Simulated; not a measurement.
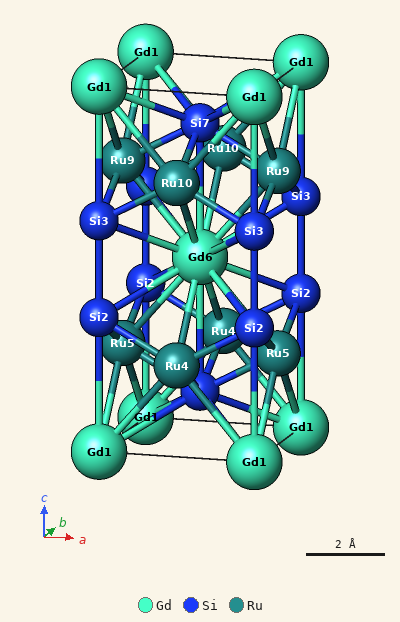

**Figure 1.** The structure (ball-and-stick view of the cell of the calculation, seen at an oblique angle; atoms are numbered from 1 in the order of the input).

Single-point calculation, with input and output: GdRu2Si2

- system: GdRu2Si2 (I4/mmm, 10 atoms in the cell)
- method: DFT, PBE, plane waves, PAW, Ueff = 6 eV on Gd f, spin-polarised

The structure derives from a Materials Project entry. Figures and captions count atoms from 1; the log counts them from 0 in places.

### The program's output
```
Warning: basis.ecutwfc = 300 eV is below the records' recommended 420 eV, and the density's cutoff is lower with it unless basis.ecutrho_ratio is high enough to keep the records' density cutoff: compare with a run at a higher cutoff
Warning: basis.ecutrho_ratio = 4 (ecutrho = 1200 eV) is below the records' recommended 1680 eV
Gd: projections on atomic orbitals take those of the free atom [Kr 4d10] 4f7 5s2 5p6 5d1 6s2, of charge +0.00 (hamiltonian.pseudopotentials.projection_atoms); the dataset's partial waves leave at most 2.5e-4 of an orbital's norm unspanned inside its sphere
Si: projections on atomic orbitals take those of the free atom [Ne] 3s2 3p2, of charge +0.00 (hamiltonian.pseudopotentials.projection_atoms); the dataset's partial waves leave at most 6.1e-8 of an orbital's norm unspanned inside its sphere
Ru: projections on atomic orbitals take those of the free atom [Ar 3d10] 4s2 4p6 4d7 5s1, of charge +0.00 (hamiltonian.pseudopotentials.projection_atoms); the dataset's partial waves leave at most 8.1e-6 of an orbital's norm unspanned inside its sphere
Engine: dft, x86_64-unknown-linux-gnu
Pseudopotentials: kind: paw
Pseudopotential: Gd, paw, valence charge 18, recommended cutoff 420 eV (normal), Gd.paw
Pseudopotential: Si, paw, valence charge 4, recommended cutoff 420 eV (normal), Si.paw
Pseudopotential: Ru, paw, valence charge 16, recommended cutoff 420 eV (normal), Ru.paw
Functional definition: PBE
  parameter kappa = 0.804
  parameter beta = 0.06672455060314922
  exchange = pbe_x(kappa = kappa, mu = beta*pi^2/3)
  correlation = pbe_c(beta = beta)
Crystal: 10 atoms, lattice volume = 169.741 Å³
Basis set: ecut = 300 eV, 1967 PW (Γ), exchange–correlation on 48×48×120 points (8 copies of the dense FFT grid, shifted against one another)
Bands: 78, of which v1, the nominal top of the filled ones, is band 58 counted from 1 (57 counted from 0)
Symmetry: 32 space group operations
Space group: I4/mmm (ITA 139), of the structure as read, at distance tolerance 5.5e-5 Å
Magnetic group: BNS 139.531 (UNI 1191), of the structure as read, at distance tolerance 5.5e-5 Å
k-points: 12 of 32
Non-local potential: Gd, projectors of the file, l = 0: 3, l = 1: 2, l = 2: 2, l = 3: 3
Non-local potential: Si, projectors of the file, l = 0: 2, l = 1: 2, l = 2: 2
Non-local potential: Ru, projectors of the file, l = 0: 3, l = 1: 2, l = 2: 2, l = 3: 1
PAW form: soft (Blöchl's): semilocal exchange-correlation on the pseudo side does not see the compensation charge
PAW one-centre angular grid: Gd, 590 points (default); XC on 64 Gauss nodes
PAW one-centre angular grid: Si, 110 points (default); XC on 64 Gauss nodes
PAW one-centre angular grid: Ru, 590 points (default); XC on 64 Gauss nodes
Initial density: read from a saved state, or passed on in memory by an earlier SCF of this step, an earlier step, the calling program or the single point that the run made first
Stability of the state it starts from, as read at its close in the collinear treatment: not read negative (Ritz values of 1 − χ₀K, real part plus size of imaginary part, from 0.94 to 1.0, by its mixing steps under the symmetry group of the SCF that read it); its run was given moments
Starting moments: Σ|m| = 14 μB on 2 of 10 sites; this step starts from the density that it was given
Initial wavefunctions: pseudopotential atomic-orbital guess
Functional: x = pbe(κ = 0.804, μ = 0.2195149727645171), c = pbe(β = 0.06672455060314922)
iter 1 solved again at ethr=1.28e-5 eV; its pass at ethr=3.10e-3 eV (dr2=1.48e-2 eV) is discarded
SCF iter   1: F=—  HF=-44729.816002 eV  |F-HF|=—  |Δ(HF+E_count)|=         —  Δρ=1.63e-3 (↑1.63e-3 ↓1.51e-3)  dr2=1.29e-2  dr2_m=1.27e-3  M=14.502 μB ∫|m|=14.695 μB  β_m=0.30  ethr=1.28e-5  ⟨swp⟩=2.4  Hψ=9768  notcnv=0
preconditioner: auto → Resta (q_TF=auto, 2.561 Å⁻¹)  ε∞=7.8  [insulator: Δε(μ)=0.129 eV  Ē_g=9.770 eV  σ=0.050 eV  W_gap=0.80  n_scr=54 (ndim 8)  ℏωp=25.5 eV  f_vac=0.000  D(μ)=1.56/eV (n_scr^D=2)  ε∞_Penn≈7.8]
spin=Collinear: Resta preconditioning applied to the charge; magnetization (m = ρ↑ − ρ↓) channel mixes plain (no charge-response kernel on spin).
SCF iter   2: F=—  HF=-44729.814911 eV  |F-HF|=—  |Δ(HF+E_count)|=   1.09e-3  Δρ=1.04e-3 (↑8.63e-4 ↓1.04e-3)  dr2=2.22e-3  dr2_m=7.18e-4  M=14.504 μB ∫|m|=14.706 μB  β_m=0.41  ethr=1.11e-5  ⟨swp⟩=2.1  Hψ=2197  notcnv=0
SCF iter   3: F=—  HF=-44729.815239 eV  |F-HF|=—  |Δ(HF+E_count)|=   3.28e-4  Δρ=5.40e-4 (↑4.49e-4 ↓5.40e-4)  dr2=6.02e-4  dr2_m=2.12e-4  M=14.506 μB ∫|m|=14.721 μB  β_m=0.61  ethr=1.91e-6  ⟨swp⟩=2.0  Hψ=2323  notcnv=0
SCF iter   4: F=—  HF=-44729.815515 eV  |F-HF|=—  |Δ(HF+E_count)|=   2.75e-4  Δρ=9.76e-5 (↑9.76e-5 ↓6.91e-5)  dr2=1.22e-5  dr2_m=7.34e-6  M=14.509 μB ∫|m|=14.741 μB  β_m=0.73  ethr=5.19e-7  ⟨swp⟩=2.0  Hψ=2884  notcnv=0
SCF iter   5: F=—  HF=-44729.815533 eV  |F-HF|=—  |Δ(HF+E_count)|=   1.81e-5  Δρ=3.24e-5 (↑3.24e-5 ↓2.74e-5)  dr2=1.07e-6  dr2_m=1.06e-6  M=14.509 μB ∫|m|=14.744 μB  β_m=0.72  ethr=1.05e-8  ⟨swp⟩=2.0  Hψ=2936  notcnv=0
SCF iter   6: F=-44729.815535 eV  HF=-44729.815535 eV  |F-HF|=7.84e-8  |Δ(HF+E_count)|=   1.55e-6  Δρ=9.14e-6 (↑6.99e-6 ↓9.14e-6)  dr2=7.89e-8  dr2_m=6.86e-8  M=14.509 μB ∫|m|=14.746 μB  ethr=8.62e-11  ⟨swp⟩=4.4  Hψ=8853  notcnv=0
SCF 1 converged in 6 iterations: F = -44729.815535 eV  dr2 = 7.89e-8
  greatest PAW one-centre occupation: 1.003 electrons in one spin orbital (limit 2), on the Ru atom at site 9 (counted from 0), in its partial waves of l = 0
SCF converged after 6 iterations
Magnetization: 14.5087 μB (65.2544 up, 50.7456 down)
Absolute magnetization: 14.7491 μB (∫|ρ↑−ρ↓|, with the PAW one-centre terms)
Spin contamination: 0.0421 ħ² per cell (⟨S²⟩ above its minimum at these occupations)
Per-site moments (μB) at R_I (Å): [(7.109847145870697, 1.3196574388061333), (-0.0066480188647967285, 0.9829378383893972), (-0.006648018864797685, 0.9829378383893972), (-0.010317600748565433, 0.9829378383893971), (-0.010317600748565527, 0.9829378383893971), (7.109847145870697, 1.3196574388061333), (-0.0066480188647969245, 0.9829378383893972), (-0.0066480188647970295, 0.9829378383893971), (-0.010317600748565515, 0.9829378383893972), (-0.0103176007485656, 0.9829378383893972)]
Free energy (F): -44729.815535 eV
Harris-Foulkes:  -44729.815535 eV  (|F-HF|=7.84e-8)
Internal energy: -44729.813650 eV  (E = F + TS)
E sigma→0 (E₀):  -44729.814592 eV
Entropy (-TS):   -0.001885 eV (-0.189 meV/atom)
Fermi energy:    15.468684 eV
--- Per-component energies (eV) ---
  E_band       = -522.275813
  E_kinetic    = 3054.176450
  E_local      = -11537.209245  (includes V_loc(G=0)·N_el)
  E_nonlocal   = 2049.536820
  E_hartree    = 4368.651653
  E_xc         = -1461.695029
  E_vxc        = -1665.682872  (∫ρ·V_xc dr)
  E_hubbard    = 0.173531  (on-site DFT+U / exact-exchange correction)
  E_vhub       = -41.782194  (the Hubbard potential's part of the band-sum identity)
  E_paw        = -28797.263303  (= ΣΔE_a)
  E_vpaw       = -1118.601629  (= ΣTr[D̂ρ^β])
  E_aug_tail   = -0.004432  (compensation charges beyond the density's cutoff)
  E_ewald      = -12406.180095
  E_smearing   = -0.001885  (= −TS)
  E_closure    = -0.000000  (closes the sum)
  Σ components = -44729.815535   (vs F -44729.815535, Δ=0.00e0)
--- Forces (eV/Å), atoms counted from 1 ---
  atom   1  Gd    -0.00000000    -0.00000000    -0.00000000
  atom   2  Si    -0.00000000    -0.00000000    -0.10409556
  atom   3  Si    -0.00000000    -0.00000000     0.10409556
  atom   4  Ru     0.00000000     0.00000000     0.00000000
  atom   5  Ru     0.00000000    -0.00000000     0.00000000
  atom   6  Gd    -0.00000000    -0.00000000    -0.00000000
  atom   7  Si     0.00000000     0.00000000    -0.10409556
  atom   8  Si     0.00000000     0.00000000     0.10409556
  atom   9  Ru     0.00000000     0.00000000     0.00000000
  atom  10  Ru     0.00000000     0.00000000     0.00000000
  max |Σ_I F_I| component: 2.43e-17 eV/Å
--- Stress (GPa, compression-positive) ---
       -0.402185      -0.000000       0.000000
       -0.000000      -0.402185       0.000000
        0.000000       0.000000       0.254563
  P = ⅓ Tr σ = -0.1833 GPa (-1.833 kbar)
--- Band table (eV; the first three rows and the last of 24) ---
  k-point 0 ↑: bands = ["-56.6819", "-56.6813", "-56.6478", "-56.6466", "-29.7725", "-29.7702", "-26.8512", "-26.8512", "-26.8478", "-26.8478", "-26.6464", "-26.6464", "-26.6429", "-26.6429", "-26.6192", "-26.6158", "-26.5721", "-26.5707", "-7.1059", "-7.1059", "-7.1019", "-7.1019", "-7.0462", "-7.0242", "5.1686", "6.3010", "6.6912", "7.2377", "7.2738", "7.2738", "7.2850", "7.2850", "7.3029", "7.3300", "7.3317", "7.3408", "7.3498", "7.3572", "7.3572", "7.3626", "7.3626", "8.2645", "9.8731", "10.0395", "11.5128", "11.5128", "11.6303", "11.6303", "11.7381", "11.8534", "12.8649", "12.9292", "13.2777", "13.2777", "13.4779", "13.7453", "13.7453", "14.6874", "14.9044", "14.9044", "14.9128", "14.9516", "15.3229", "15.3494", "15.8974", "15.8974", "16.5166", "16.8072", "16.8140", "17.6763", "17.7359", "18.2019", "18.7186", "18.7186", "18.8966", "19.2366", "19.2366", "19.3454"]
  k-point 1 ↑: bands = ["-56.6823", "-56.6823", "-56.6477", "-56.6477", "-29.7714", "-29.7714", "-26.8504", "-26.8504", "-26.8504", "-26.8504", "-26.6462", "-26.6462", "-26.6462", "-26.6462", "-26.6214", "-26.6214", "-26.5740", "-26.5740", "-7.1042", "-7.1042", "-7.1042", "-7.1042", "-7.0361", "-7.0361", "5.5514", "5.5514", "7.2229", "7.2229", "7.2779", "7.2779", "7.2779", "7.2779", "7.3139", "7.3139", "7.3213", "7.3213", "7.3448", "7.3448", "7.3448", "7.3448", "7.6221", "7.6221", "10.1720", "10.1720", "11.5626", "11.5626", "11.5626", "11.5626", "11.7930", "11.7930", "12.9561", "12.9561", "13.4287", "13.4287", "13.4964", "13.4964", "13.4964", "13.4964", "15.3072", "15.3072", "15.3368", "15.3368", "15.3368", "15.3368", "15.5732", "15.5732", "16.7172", "16.7172", "16.8106", "16.8106", "17.9281", "17.9281", "19.0781", "19.0781", "19.4304", "19.4304", "19.4304", "19.4304"]
  k-point 2 ↑: bands = ["-56.6775", "-56.6767", "-56.6528", "-56.6527", "-29.7708", "-29.7691", "-26.8251", "-26.8226", "-26.8213", "-26.8197", "-26.6805", "-26.6774", "-26.6764", "-26.6759", "-26.6141", "-26.6126", "-26.5802", "-26.5801", "-7.1554", "-7.1533", "-7.1001", "-7.0978", "-7.0379", "-7.0221", "5.6755", "6.5304", "7.1021", "7.2755", "7.2846", "7.2900", "7.2903", "7.2920", "7.3122", "7.3199", "7.3254", "7.3261", "7.3330", "7.3382", "7.3442", "7.3537", "7.3553", "8.3553", "10.3702", "10.4677", "11.1811", "11.4230", "11.6311", "11.7549", "11.8619", "12.1966", "12.4027", "12.5208", "12.5669", "13.1198", "13.3013", "13.7474", "13.7865", "14.2875", "14.3740", "14.4571", "14.5621", "14.5734", "14.6158", "14.9575", "15.2099", "15.5329", "16.6425", "16.8568", "17.2041", "17.3104", "17.9446", "17.9735", "18.2266", "18.3228", "18.8761", "18.9518", "19.6649", "20.3428"]
  k-point 11 ↓: bands = ["-56.6728", "-56.6728", "-56.6728", "-56.6728", "-26.8954", "-26.8954", "-26.8823", "-26.8823", "-26.6284", "-26.6284", "-26.6282", "-26.6282", "-26.6178", "-26.6178", "-26.6178", "-26.6178", "-26.5815", "-26.5815", "-4.8981", "-4.8981", "-4.8981", "-4.8981", "-4.7305", "-4.7305", "6.7152", "6.7152", "8.7663", "8.7663", "10.4644", "10.4644", "10.4644", "10.4644", "12.5089", "12.5089", "12.7661", "12.7661", "12.7661", "12.7661", "13.1766", "13.1766", "13.3729", "13.3729", "13.3729", "13.3729", "13.6015", "13.6015", "14.7887", "14.7887", "14.8131", "14.8131", "14.9639", "14.9639", "14.9639", "14.9639", "17.2845", "17.2845", "17.2845", "17.2845", "18.4404", "18.4404", "18.5495", "18.5495", "18.5495", "18.5495", "18.5617", "18.5617", "18.5617", "18.5617", "18.6223", "18.6223", "18.6457", "18.6457", "19.2714", "19.2714", "20.3637", "20.3637", "20.7175", "20.7175"]
Occupation matrices written to [file]
--- Löwdin populations: 10 sites ---
  site symbol       q [e]    m [muB]
     0     Gd     17.5462     7.2437
     1     Si      4.0500     0.0027
     2     Si      4.0500     0.0027
     3     Ru     16.0142    -0.0069
     4     Ru     16.0142    -0.0069
     5     Gd     17.5462     7.2437
     6     Si      4.0500     0.0027
     7     Si      4.0500     0.0027
     8     Ru     16.0142    -0.0069
     9     Ru     16.0142    -0.0069
  spilling = 0.005610 (of n_electrons = 116.000000)
--- Occupation matrices: 2 shells (run DFT+U table (all-electron-ortho-atomic); ε = 2.45e-4) ---
  Gd0 f_4F: site group D4h (4/mmm)
  Gd0 f_4F up     Tr n = 6.9963  λ = 0.999 0.999 0.999 0.999 1.000 1.000 1.000  [7× z3 0.14 Eu(0.57)]
  Gd0 f_4F dn     Tr n = 0.0253  λ = 0.002 0.002 0.004 0.004 0.004 0.004 0.004  [2× x(x2-3y2) 0.49 Eu(1.00) | 5× z3 0.20 Eu(0.40)]
  Gd5 f_4F: site group D4h (4/mmm)
  Gd5 f_4F up     Tr n = 6.9963  λ = 0.999 0.999 0.999 0.999 1.000 1.000 1.000  [7× z3 0.14 Eu(0.57)]
  Gd5 f_4F dn     Tr n = 0.0253  λ = 0.002 0.002 0.004 0.004 0.004 0.004 0.004  [2× x(x2-3y2) 0.49 Eu(1.00) | 5× z3 0.20 Eu(0.40)]
  Tr n, λ and their labels are of the run-group-symmetrised matrices; stabiliser: 32 of 64 elements of G0×{1,Θ} (closed), max defect 2.8e-15 at τ = 5.2e-5
```

### File populations.tsv
```
# site	symbol	l	j	q_up	q_dn
# orbitals = lowdin
# n_electrons = 116.000000
# spilling = 0.005610
# projection_atom_Gd: [Kr 4d10] 4f7 5s2 5p6 5d1 6s2
# projection_atom_Si: [Ne] 3s2 3p2
# projection_atom_Ru: [Ar 3d10] 4s2 4p6 4d7 5s1
0	Gd	0_5S	-	0.983159	0.986329
0	Gd	0_6S	-	0.238096	0.216661
0	Gd	1_5P	-	2.992923	2.987455
0	Gd	2_5D	-	1.186606	0.930137
0	Gd	3_4F	-	6.994121	0.030667
1	Si	0_3S	-	0.609969	0.615838
1	Si	1_3P	-	1.416402	1.407818
2	Si	0_3S	-	0.609969	0.615838
2	Si	1_3P	-	1.416402	1.407818
3	Ru	0_4S	-	0.967157	0.966949
3	Ru	0_5S	-	0.269574	0.268332
3	Ru	1_4P	-	2.991475	2.990713
3	Ru	2_4D	-	3.775466	3.784553
4	Ru	0_4S	-	0.967157	0.966949
4	Ru	0_5S	-	0.269574	0.268332
4	Ru	1_4P	-	2.991475	2.990713
4	Ru	2_4D	-	3.775466	3.784553
5	Gd	0_5S	-	0.983159	0.986329
5	Gd	0_6S	-	0.238096	0.216661
5	Gd	1_5P	-	2.992923	2.987455
5	Gd	2_5D	-	1.186606	0.930137
5	Gd	3_4F	-	6.994121	0.030667
6	Si	0_3S	-	0.609969	0.615838
6	Si	1_3P	-	1.416402	1.407818
7	Si	0_3S	-	0.609969	0.615838
7	Si	1_3P	-	1.416402	1.407818
8	Ru	0_4S	-	0.967157	0.966949
8	Ru	0_5S	-	0.269574	0.268332
8	Ru	1_4P	-	2.991475	2.990713
8	Ru	2_4D	-	3.775466	3.784553
9	Ru	0_4S	-	0.967157	0.966949
9	Ru	0_5S	-	0.269574	0.268332
9	Ru	1_4P	-	2.991475	2.990713
9	Ru	2_4D	-	3.775466	3.784553
```

The run was set up as follows.

### Input file
```yaml
crystal:
  lattice:
    - [4.1890832025, 0.0, 0.0]
    - [0.0, 4.1890832025, 0.0]
    - [0.0, 0.0, 9.6727090571]
  atoms:
    - { symbol: Gd, position: [0.0, 0.0, 0.0], spin: 7.0 }
    - { symbol: Si, position: [0.0, 0.0, 0.3674672488] }
    - { symbol: Si, position: [0.0, 0.0, 0.6325327512] }
    - { symbol: Ru, position: [0.5, 0.0, 0.25] }
    - { symbol: Ru, position: [0.0, 0.5, 0.25] }
    - { symbol: Gd, position: [0.5, 0.5, 0.5], spin: 7.0 }
    - { symbol: Si, position: [0.5, 0.5, 0.8674672488] }
    - { symbol: Si, position: [0.5, 0.5, 1.1325327512] }
    - { symbol: Ru, position: [1.0, 0.5, 0.75] }
    - { symbol: Ru, position: [0.5, 1.0, 0.75] }
basis:
  ecutwfc: 300
  ecutrho_ratio: 4
kpoints:
  mp_grid: { grid: [4, 4, 2] }
hamiltonian:
  xc: pbe
  hubbard: { sites: [{ species: Gd, l: f, u_eff: 6.0 }] }
scf:
  occupations: { method: gaussian, width: 0.05 }
  lower_state_search: "off"
output:
  forces: true
  stress: true
  eigenvalues: true
  populations: true
  hubbard: { sites: [{ species: Gd, l: f }] }
magnetization:
  spin_polarized: true
checkpoint:
  read: start.run
  write: ck
  compress: false
  write_wavefunctions: false
  write_every: 100000
```

Launch command:
```bash
dft run input.yaml --threads 2 --pin off --max-ram 5120MiB --backend cpu --events-out ev --progress --plain --runs-dir out
```

### Key numbers

| quantity | value |
| --- | --- |
| outcome | converged |
| space group (tolerance 0.01 Å) | I4/mmm (139) |
| electrons treated | 116 |
| free energy | −44729.8155 eV |
| Fermi energy | 15.469 eV |
| gap on the k-point mesh | none (metallic) |
| net moment of the cell | 14.51 μB |
| integrated absolute moment | 14.75 μB |
| pressure | −0.18 GPa |
| largest force (length of the vector) | 0.104 eV/Å |
| hardware | 2 threads of Intel Xeon @ 2.50GHz (Skylake/Cascade Lake), 32 GiB of memory available, shared host |
| wall time | 8.9 s (CPU time 17 s) |
| peak memory | 0.65 GiB |

Settings chosen away from the usual ones: ferromagnetic, larger cell. These settings are looser than, or depart from, a standard set-up, so the numbers are not reference values for this system. Warnings of the run: the cutoff is below the recommended one. DFT+U on an f shell has many self-consistent states, and spin–orbit coupling is left out here.
